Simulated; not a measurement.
# CO on a Ir(111) slab cut from the Fm-3m phase: a probe moved over the surface at fixed height, part 3 of 4

Aim: map the energy of CO on a Ir(111) slab cut from the Fm-3m phase (12 atoms of substrate and one adsorbate in a 2 × 2 cell) over two coordinates, and find its wells, ridges and stiffness.

DFT PBE+D3(BJ), scalar-relativistic, plane waves, PAW. Earlier steps stand in the parts before.

### 9 The run at (1/6, 2/6) of the map's two axes

The input, input.yaml:

```yaml
crystal:
  lattice:
    - [5.4309029927, 0.0, 0.0]
    - [-2.7154514963, 4.7032999572, 0.0]
    - [0.0, 0.0, 23.3903533333]
  atoms:
    - { symbol: Ir, position: [0.3333333333, 0.1666666667, 0.1710106702] }
    - { symbol: Ir, position: [0.3333333333, 0.6666666667, 0.1710106702] }
    - { symbol: Ir, position: [0.8333333333, 0.1666666667, 0.1710106702] }
    - { symbol: Ir, position: [0.8333333333, 0.6666666667, 0.1710106702] }
    - { symbol: Ir, position: [0.1666666667, 0.3333333333, 0.2637950696] }
    - { symbol: Ir, position: [0.1666666667, 0.8333333333, 0.2637950696] }
    - { symbol: Ir, position: [0.6666666667, 0.3333333333, 0.2637950696] }
    - { symbol: Ir, position: [0.6666666667, 0.8333333333, 0.2637950696] }
    - { symbol: Ir, position: [0.0, 0.0, 0.3565723533] }
    - { symbol: Ir, position: [0.0, 0.5, 0.3565723533] }
    - { symbol: Ir, position: [0.5, 0.0, 0.3565723533] }
    - { symbol: Ir, position: [0.5, 0.5, 0.3565723533] }
    - { symbol: O, position: [0.0833333333, 0.1666666667, 0.4976561563] }
    - { symbol: C, position: [0.0833333333, 0.1666666667, 0.5468217239] }
basis:
  ecutwfc: 420
kpoints:
  mp_grid: { grid: [6, 6, 1] }
hamiltonian:
  xc: pbe
  pseudopotentials: { kind: paw, paw: { folder: soft_1 } }
  dispersion: d3bj
scf:
  occupations: { method: gaussian, width: 0.1 }
output:
  forces: true
  eigenvalues: true
  write_density: true
  write_potential: true
  elf: true
  volumetric_format: npy
efield:
  axis: 3
  dipole_correction: true
  ramp_width: 0.04
```

Launch:

```bash
$ dft run input.yaml --threads 4 --pin off --max-ram 12288MiB --backend cpu --events-out ev --progress --plain --runs-dir out
```

Standard output:

```text
Warning: RAYON_NUM_THREADS=4 ignored (pool sized by the plan → 4); use --threads N
Engine: dft, aarch64-unknown-linux-gnu
Pseudopotentials: kind: paw
Pseudopotential: Ir, paw, valence charge 17, recommended cutoff 420 eV (normal), <dir>
Pseudopotential: O, paw, valence charge 6, recommended cutoff 420 eV (normal), <dir>
Pseudopotential: C, paw, valence charge 4, recommended cutoff 420 eV (normal), <dir>
Functional definition: PBE
  parameter kappa = 0.804
  parameter beta = 0.06672455060314922
  exchange = pbe_x(kappa = kappa, mu = beta*pi^2/3)
  correlation = pbe_c(beta = beta)
Crystal: 14 atoms, lattice volume = 597.464 Å³
Basis set: ecut = 420 eV, 11581 PW (Γ), exchange–correlation on 80×80×320 points (8 copies of the dense FFT grid, shifted against one another)
Bands: 129, of which v1, the nominal top of the filled ones, is band 107 counted from 1 (106 counted from 0)
Symmetry: 2 space group operations
Space group: Cm (ITA 8), of the structure as read, at distance tolerance 8.4e-5 Å
k-points: 13 of 36 (time reversal used)
Non-local potential: Ir, projectors of the file, l = 0: 3, l = 1: 2, l = 2: 2, l = 3: 1
Non-local potential: O, projectors of the file, l = 0: 2, l = 1: 2, l = 2: 1
Non-local potential: C, projectors of the file, l = 0: 2, l = 1: 2, l = 2: 1
PAW form: soft (Blöchl's): semilocal exchange-correlation on the pseudo side does not see the compensation charge
PAW one-centre angular grid: Ir, 590 points (default); XC on 64 Gauss nodes
PAW one-centre angular grid: O, 110 points (default); XC on 64 Gauss nodes
PAW one-centre angular grid: C, 110 points (default); XC on 64 Gauss nodes
Initial wavefunctions: pseudopotential atomic-orbital guess
Functional: x = pbe(κ = 0.804, μ = 0.2195149727645171), c = pbe(β = 0.06672455060314922)
SCF iter   1: F=—  HF=-144059.527158 eV  |F-HF|=—  |Δ(HF+E_count)|=         —  Δρ=3.64e-2  dr2=8.67e0  ethr=3.10e-3  p=-0.000 e·Å  D=-4.58e-7 V/Å  ΔV_dip=0.00 eV  dr2_dipole=5.46e-3  V_vac-E_F(+/−)=6.51/6.51 eV  ⟨swp⟩=8.2  Hψ=8185  notcnv=0  defer=10
efield: sawtooth ramp at fractional position 0.8389 (placed from the atoms, in the widest stretch of the axis that holds none; the zero of the levels goes with the place), width 0.0400; the density the first Hamiltonian is built on has a dipole p = -0.000 e·Å; the dipole correction subtracts the counter field D = -4.58e-7 V/Å, which shifts the + side's vacuum level by +0.00 eV against the − side's; the planar-averaged density in the ramp window peaks in size at 1.0e-6 e/Å³
preconditioner: auto → LDOS  [insulator: Δε(μ)=0.148 eV  Ē_g=6.722 eV  σ=0.100 eV  W_gap=0.61  n_scr=94 (ndim 8)  ℏωp=16.5 eV  f_vac=0.597  D(μ)=12.29/eV (n_scr^D=80)  ε∞_Penn≈7.0  β→1.0]
SCF iter   2: F=—  HF=-144061.582779 eV  |F-HF|=—  |Δ(HF+E_count)|=    2.06e0  Δρ=5.22e-2  dr2=2.00e1  ethr=3.10e-3  p=0.185 e·Å  D=5.59e-2 V/Å  ΔV_dip=-1.31 eV  dr2_dipole=1.90e-1  V_vac-E_F(+/−)=3.79/5.10 eV  ⟨swp⟩=3.1  Hψ=4199  notcnv=0  defer=145  recentre
SCF iter   3: F=—  HF=-144057.706960 eV  |F-HF|=—  |Δ(HF+E_count)|=    3.88e0  Δρ=2.04e-2  dr2=2.69e0  ethr=3.10e-3  p=-0.105 e·Å  D=-3.19e-2 V/Å  ΔV_dip=0.75 eV  dr2_dipole=2.86e-2  V_vac-E_F(+/−)=6.59/5.85 eV  ⟨swp⟩=3.1  Hψ=3727  notcnv=0  defer=138
SCF iter   4: F=—  HF=-144057.177569 eV  |F-HF|=—  |Δ(HF+E_count)|=   5.29e-1  Δρ=4.19e-3  dr2=9.35e-2  ethr=1.26e-3  p=-0.003 e·Å  D=-1.03e-3 V/Å  ΔV_dip=0.02 eV  dr2_dipole=2.00e-4  V_vac-E_F(+/−)=5.63/5.60 eV  ⟨swp⟩=2.2  Hψ=2748  notcnv=0  defer=135
SCF iter   5: F=—  HF=-144057.167556 eV  |F-HF|=—  |Δ(HF+E_count)|=   1.00e-2  Δρ=9.24e-4  dr2=4.83e-3  ethr=4.37e-5  p=-0.009 e·Å  D=-2.60e-3 V/Å  ΔV_dip=0.06 eV  dr2_dipole=2.29e-6  V_vac-E_F(+/−)=5.50/5.44 eV  ⟨swp⟩=2.8  Hψ=2403  notcnv=0  defer=136
SCF iter   6: F=—  HF=-144057.169572 eV  |F-HF|=—  |Δ(HF+E_count)|=   2.02e-3  Δρ=3.39e-4  dr2=1.46e-3  ethr=2.26e-6  p=-0.005 e·Å  D=-1.53e-3 V/Å  ΔV_dip=0.04 eV  dr2_dipole=2.62e-6  V_vac-E_F(+/−)=5.42/5.39 eV  ⟨swp⟩=2.2  Hψ=2624  notcnv=0  defer=139
SCF iter   7: F=—  HF=-144057.169904 eV  |F-HF|=—  |Δ(HF+E_count)|=   3.32e-4  Δρ=1.27e-4  dr2=2.85e-4  ethr=6.83e-7  p=-0.007 e·Å  D=-2.04e-3 V/Å  ΔV_dip=0.05 eV  dr2_dipole=2.68e-7  V_vac-E_F(+/−)=5.40/5.35 eV  ⟨swp⟩=2.0  Hψ=2297  notcnv=0  defer=139
SCF iter   8: F=—  HF=-144057.169922 eV  |F-HF|=—  |Δ(HF+E_count)|=   1.85e-5  Δρ=3.30e-5  dr2=8.27e-6  ethr=1.33e-7  p=-0.006 e·Å  D=-1.96e-3 V/Å  ΔV_dip=0.05 eV  dr2_dipole=1.70e-8  V_vac-E_F(+/−)=5.39/5.34 eV  ⟨swp⟩=2.1  Hψ=2430  notcnv=0  defer=139
SCF iter   9: F=—  HF=-144057.170391 eV  |F-HF|=—  |Δ(HF+E_count)|=   4.69e-4  Δρ=1.29e-5  dr2=2.78e-6  ethr=3.87e-9  p=-0.006 e·Å  D=-1.90e-3 V/Å  ΔV_dip=0.04 eV  dr2_dipole=4.45e-9  V_vac-E_F(+/−)=5.38/5.34 eV  ⟨swp⟩=3.2  Hψ=3502  notcnv=0  defer=139
SCF iter  10: F=—  HF=-144057.170392 eV  |F-HF|=—  |Δ(HF+E_count)|=   6.01e-7  Δρ=5.24e-6  dr2=2.25e-7  ethr=1.30e-9  p=-0.006 e·Å  D=-1.89e-3 V/Å  ΔV_dip=0.04 eV  dr2_dipole=5.68e-10  V_vac-E_F(+/−)=5.38/5.34 eV  ⟨swp⟩=2.1  Hψ=2299  notcnv=0  defer=139
SCF iter  11: F=-144057.170392 eV  HF=-144057.170392 eV  |F-HF|=6.54e-8  |Δ(HF+E_count)|=   5.13e-7  Δρ=1.57e-6  dr2=1.11e-8  ethr=4.67e-11  p=-0.006 e·Å  D=-1.89e-3 V/Å  ΔV_dip=0.04 eV  dr2_dipole=5.98e-12  V_vac-E_F(+/−)=5.38/5.34 eV  ⟨swp⟩=22.3  Hψ=15020  notcnv=0
SCF 1 converged in 11 iterations: F = -144057.170392 eV  dr2 = 1.11e-8
WARN: The output density's exchange-correlation potential varies sharply where the density is thin. Do not read a vacuum level from v_tot or v_xc, or from such a field of the output density. On a cell that repeats whose density bears no net charge and no dipole along the vacuum's axis use v_es (v_loc + v_h of the components); under efield.dipole_correction with no amplitude use v_es + v_field, which holds any external_charges[].barrier, or the levels of the report's work_function block, which leave it out; under a non-zero efield.amplitude the vacuum is tilted and has no level; on a cell that repeats and bears such a dipole with no correction it is tilted too, and efield.dipole_correction with no amplitude gives each side of its ramp a level where efield: is served; in a cell that repeats whose density bears a net charge (total_charge, or a fill off its count) it is curved and has none; of a slab under crystal.periodic whose density bears no net charge use v_es, which has a level on each side, short of where the two are joined; of another it falls or rises all the way out and has none; of a slab beside external_charges read slab_vacuum_level instead, which it has where they leave it neutral. The grid or the basis barely resolves most such structure, and the values can differ between equally converged runs; as a rule a tighter scf.convergence.dr2_threshold does not remove it. Where the density itself ripples (under the LDA too) a higher basis.ecutwfc lessens it. The files hold the spikes' plane waves up to the density's cutoff. Files: v_tot_of_output_density and the like, and their columns of v_z.tsv (output.write_potential); v_xc_of_output_density and the like, and their columns of v_comp_z.tsv (output.write_potential_components). Measured: with its Gaussian average of σ = 0.25 Å subtracted twice, the exchange-correlation potential is over 0.1 eV at 5574 of the grid points where the equally averaged density (valence and model cores) is under 1e-3 e/Å³, and 2.20 eV at the most among them, at an averaged density of 2.9e-4 e/Å³. The input density's (outcome.potential() and, of a run that writes arrays, v_tot and v_xc) is over 0.1 eV, so measured, at 5595 points of its own thin density, 2.22 eV at the most. See output.write_potential in the manual, Limitations
SCF converged after 11 iterations
Free energy (F): -144057.170392 eV
Harris-Foulkes:  -144057.170392 eV  (|F-HF|=6.54e-8)
Internal energy: -144057.088961 eV  (E = F + TS)
E sigma→0 (E₀):  -144057.129677 eV
Entropy (-TS):   -0.081431 eV (-5.817 meV/atom)
Fermi energy:    3.875391 eV
Dipole field:    D = -0.001891 V/Å  (p = -0.006242 e·Å, saw-weighted, corrected)
Work function:   Φ+ = 5.3813 eV   Φ− = 5.3371 eV
Levels:          The Fermi level and band energies are counted from a zero that moves with the ramp; work functions are not
--- Per-component energies (eV) ---
  E_band       = -5453.682641
  E_kinetic    = 6708.663288
  E_local      = -317230.949338  (includes V_loc(G=0)·N_el)
  E_nonlocal   = 2360.589386
  E_hartree    = 154667.346606
  E_xc         = -2866.293744
  E_vxc        = -3208.313537  (∫ρ·V_xc dr)
  E_paw        = -111444.298707  (= ΣΔE_a)
  E_vpaw       = -3417.576938  (= ΣTr[D̂ρ^β])
  E_aug_tail   = 0.004944  (compensation charges beyond the density's cutoff)
  E_efield     = 0.000006  (sawtooth field / dipole correction)
  E_vefield    = -0.788086  (∫n·V_field dr)
  E_ewald      = 123753.823356
  E_disp       = -5.974759  (pairwise vdW)
  E_smearing   = -0.081431  (= −TS)
  E_closure    = -0.000000  (closes the sum)
  Σ components = -144057.170392   (vs F -144057.170392, Δ=0.00e0)
--- Forces (eV/Å), atoms counted from 1 ---
  atom   1  Ir     0.00148237    -0.00276318     0.00432163
  atom   2  Ir     0.00000000     0.00578290     0.00651931
  atom   3  Ir    -0.00148237    -0.00276318     0.00432163
  atom   4  Ir    -0.00000000    -0.00093981     0.00326803
  atom   5  Ir     0.00000000     0.00781058    -0.01373875
  atom   6  Ir     0.00176094    -0.00023968    -0.00704921
  atom   7  Ir    -0.00000000    -0.00244425     0.00316728
  atom   8  Ir    -0.00176094    -0.00023968    -0.00704921
  atom   9  Ir    -0.00000000    -0.01759332    -0.03417943
  atom  10  Ir    -0.01444482     0.00795609    -0.00698746
  atom  11  Ir     0.00000000     0.00548353     0.01175892
  atom  12  Ir     0.01444482     0.00795609    -0.00698746
  atom  13  O     -0.00000000    -0.00916061     1.56948375
  atom  14  C      0.00000000     0.00115395    -1.52687943
  max |Σ_I F_I| component: 3.04e-5 eV/Å
--- Band table (eV; the first three rows and the last of 13) ---
  k-point 0: bands = ["-89.1919", "-89.1498", "-89.1467", "-89.1440", "-88.5629", "-88.5600", "-88.5215", "-88.5212", "-88.5196", "-88.5181", "-88.5143", "-88.5141", "-46.3245", "-46.3224", "-46.3218", "-46.1801", "-46.0741", "-46.0715", "-46.0686", "-45.8487", "-45.8467", "-45.8456", "-45.6948", "-45.6946", "-45.6828", "-45.6826", "-45.6820", "-45.5999", "-45.5992", "-45.5983", "-45.3419", "-45.2647", "-45.2600", "-45.2588", "-45.2341", "-45.2339", "-45.2328", "-45.2239", "-45.2238", "-45.2215", "-45.2192", "-45.2145", "-45.2126", "-45.2121", "-45.0882", "-45.0882", "-45.0838", "-45.0837", "-20.1011", "-6.3854", "-5.2665", "-4.2557", "-3.9568", "-3.7057", "-3.7051", "-3.7050", "-3.3499", "-3.3491", "-3.3491", "-2.8178", "-2.8155", "-2.8148", "-2.7243", "-2.7205", "-2.3848", "-2.3845", "-2.3843", "-0.8526", "-0.8521", "-0.8514", "-0.1834", "-0.1361", "-0.1359", "-0.1306", "-0.0010", "-0.0010", "0.0952", "0.3386", "0.4713", "0.4729", "0.4730", "0.5435", "0.5436", "0.9715", "0.9715", "1.1531", "1.1541", "1.1541", "2.6288", "2.6288", "2.6310", "2.6902", "2.6928", "2.6948", "2.7241", "2.7539", "2.7540", "3.5295", "3.5295", "4.1877", "4.2419", "4.2419", "4.2542", "4.4090", "4.4100", "4.4105", "4.6123", "4.6124", "4.8148", "4.8156", "4.8162", "4.8551", "4.8560", "4.8626", "5.4289", "5.4292", "5.4299", "5.5152", "5.5152", "5.5159", "6.8234", "6.8261", "7.0825", "7.1061", "7.1066", "7.3953", "7.4014", "7.4023", "8.5887"]
  k-point 1: bands = ["-89.1889", "-89.1498", "-89.1497", "-89.1440", "-88.5600", "-88.5572", "-88.5235", "-88.5224", "-88.5196", "-88.5190", "-88.5160", "-88.5141", "-46.3018", "-46.2993", "-46.2832", "-46.1704", "-46.0728", "-46.0694", "-46.0639", "-45.8743", "-45.8715", "-45.8371", "-45.7414", "-45.7051", "-45.6603", "-45.6595", "-45.6437", "-45.5856", "-45.5841", "-45.5737", "-45.3310", "-45.2630", "-45.2588", "-45.2576", "-45.2554", "-45.2544", "-45.2452", "-45.2429", "-45.2238", "-45.2220", "-45.2172", "-45.2151", "-45.2140", "-45.2130", "-45.1262", "-45.1232", "-45.0980", "-45.0933", "-20.1010", "-6.1174", "-5.2638", "-3.9872", "-3.6956", "-3.6745", "-3.4795", "-3.4791", "-3.2438", "-3.1773", "-3.1769", "-2.7453", "-2.7287", "-2.7275", "-2.6805", "-2.6783", "-2.2604", "-2.1172", "-2.1167", "-0.8598", "-0.8586", "-0.7821", "-0.3522", "-0.1608", "-0.0412", "-0.0281", "-0.0265", "0.0158", "0.0912", "0.2053", "0.2074", "0.2075", "0.5402", "0.6850", "0.7200", "0.8867", "0.9024", "1.0954", "1.0964", "1.1934", "2.1287", "2.2253", "2.2262", "2.3341", "2.6080", "2.6098", "2.6275", "2.6475", "2.6945", "3.1816", "3.4309", "3.4332", "3.5524", "3.6519", "4.0848", "4.0861", "4.1457", "4.2106", "4.2190", "4.2923", "4.2952", "4.4495", "4.4516", "4.5710", "4.6274", "5.0527", "5.0670", "5.0680", "5.1622", "5.1895", "5.8948", "6.2825", "6.2863", "6.7599", "6.8233", "7.1444", "7.1554", "7.8013", "8.4144", "8.4204", "8.8307"]
  k-point 2: bands = ["-89.1809", "-89.1578", "-89.1498", "-89.1440", "-88.5522", "-88.5496", "-88.5308", "-88.5281", "-88.5196", "-88.5195", "-88.5179", "-88.5141", "-46.2472", "-46.2438", "-46.1740", "-46.1446", "-46.0842", "-46.0601", "-46.0544", "-45.9360", "-45.9323", "-45.8630", "-45.8095", "-45.7332", "-45.6071", "-45.6059", "-45.5473", "-45.5457", "-45.5370", "-45.4950", "-45.3082", "-45.3071", "-45.3063", "-45.3052", "-45.3023", "-45.2631", "-45.2538", "-45.2450", "-45.2422", "-45.2359", "-45.2257", "-45.2198", "-45.2189", "-45.1981", "-45.1974", "-45.1887", "-45.1248", "-45.1190", "-20.1009", "-5.3920", "-5.2505", "-3.7909", "-3.3139", "-3.0190", "-2.9837", "-2.9001", "-2.8993", "-2.7761", "-2.7748", "-2.7431", "-2.7260", "-2.5334", "-2.2887", "-2.2881", "-1.9104", "-1.4424", "-1.4419", "-0.9418", "-0.9214", "-0.9200", "-0.6942", "-0.5523", "-0.4143", "-0.4131", "-0.1405", "-0.0021", "0.0258", "0.3235", "0.3244", "0.5674", "0.6168", "0.7194", "0.7477", "0.7749", "0.7759", "0.8745", "1.0165", "1.4380", "1.5396", "1.5783", "1.5802", "1.8339", "1.8537", "1.8545", "1.9251", "2.1103", "2.2412", "2.2414", "2.4691", "2.5879", "3.0328", "3.1329", "3.1748", "3.1753", "3.5384", "3.5438", "3.6625", "3.6661", "3.9243", "3.9470", "4.1237", "4.3221", "4.3241", "4.6673", "4.7943", "4.9608", "4.9632", "5.1559", "6.6155", "6.7913", "6.8644", "6.8760", "6.9759", "7.4054", "7.5690", "7.5722", "9.2502", "9.2888", "9.4361"]
  k-point 12: bands = ["-89.1737", "-89.1631", "-89.1531", "-89.1425", "-88.5455", "-88.5434", "-88.5344", "-88.5316", "-88.5266", "-88.5228", "-88.5156", "-88.5119", "-46.2138", "-46.1718", "-46.1230", "-46.1053", "-46.0915", "-46.0707", "-46.0415", "-46.0388", "-45.9560", "-45.8878", "-45.8120", "-45.7664", "-45.5757", "-45.5366", "-45.5280", "-45.4894", "-45.4699", "-45.4389", "-45.4052", "-45.3866", "-45.3289", "-45.3194", "-45.2868", "-45.2683", "-45.2666", "-45.2653", "-45.2443", "-45.2358", "-45.2286", "-45.2232", "-45.2198", "-45.2145", "-45.1949", "-45.1892", "-45.1538", "-45.1490", "-20.1008", "-5.2641", "-4.7309", "-3.8546", "-3.0948", "-2.8238", "-2.7456", "-2.7351", "-2.6927", "-2.5605", "-2.4845", "-2.4757", "-2.2872", "-2.2542", "-2.0811", "-1.8217", "-1.5182", "-1.4701", "-1.3246", "-1.2746", "-1.0024", "-0.8721", "-0.8521", "-0.8289", "-0.6123", "-0.3372", "-0.1780", "-0.1455", "-0.1040", "0.2536", "0.2801", "0.4016", "0.4366", "0.5239", "0.5705", "0.5968", "0.7165", "0.7404", "0.9197", "1.1087", "1.2194", "1.2555", "1.3004", "1.3360", "1.3406", "1.5829", "2.0059", "2.0961", "2.1929", "2.2756", "2.4801", "2.5138", "2.5672", "2.6590", "2.8498", "3.1629", "3.2402", "3.3860", "3.7674", "3.7962", "3.7976", "3.9359", "4.0844", "4.1600", "4.2567", "4.4367", "4.5951", "4.6799", "4.7052", "5.4547", "5.6859", "5.8547", "6.5956", "6.7249", "6.7879", "7.8294", "8.3794", "8.4838", "9.6525", "9.7206", "9.9485"]
```

Run time: 35 s. Hardware: 4 threads of Arm Neoverse V2, shared host; peak memory 2 GiB.

Read from this run: work function 5.38 eV (top face), 5.34 eV (bottom face); dipole along +c -0.006 e·Å per cell.

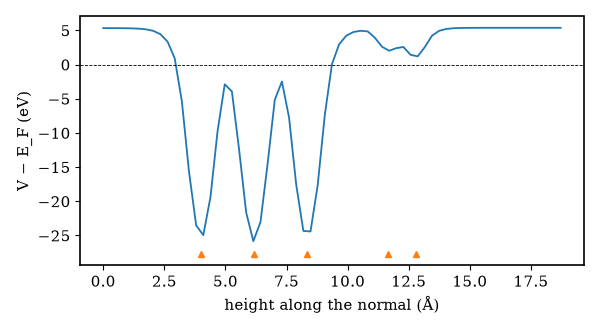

Plane-averaged electrostatic potential energy of an electron across the slab, counted from the Fermi level; triangles mark the atomic planes. The flat parts are the vacuum levels.

Axes a, b and c in the maps are those of this run's conventional cell (a, b, c = 9.407, 5.431, 23.390 Å).

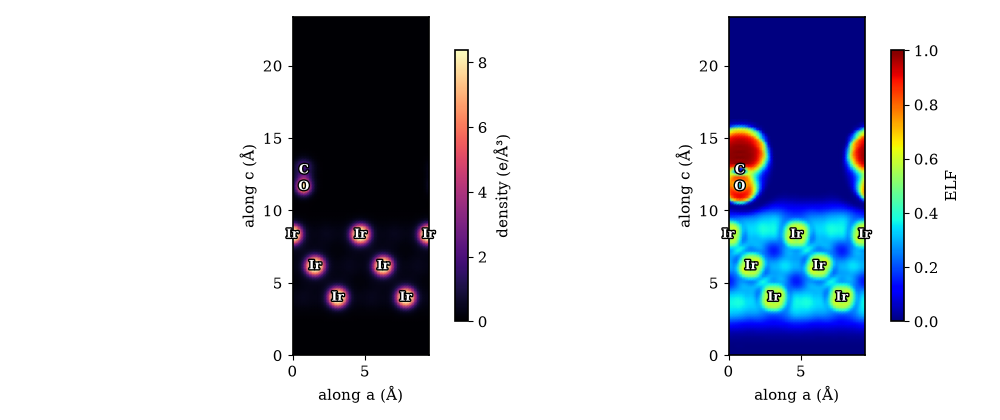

Density (left) and ELF (right) in a lattice plane of the grid's cell (edges 9.41 and 23.39 Å, at 0.000 of the third edge), which holds Ir and O and C. Only atoms in the plane are labelled; the density scale stops at 8.37 e/Å³. Both are smooth fields of the valence electrons: close to the nuclei they are not physical.

The highest ELF values outside the cores: 1.00 beside C, off the lines to its neighbours, 0.5 Å from C; 0.90 beside O, off the lines to its neighbours, 0.7 Å from O; 0.84 on the C–O line, 0.5 Å from C.

(Part 3 of 4 ends here.)
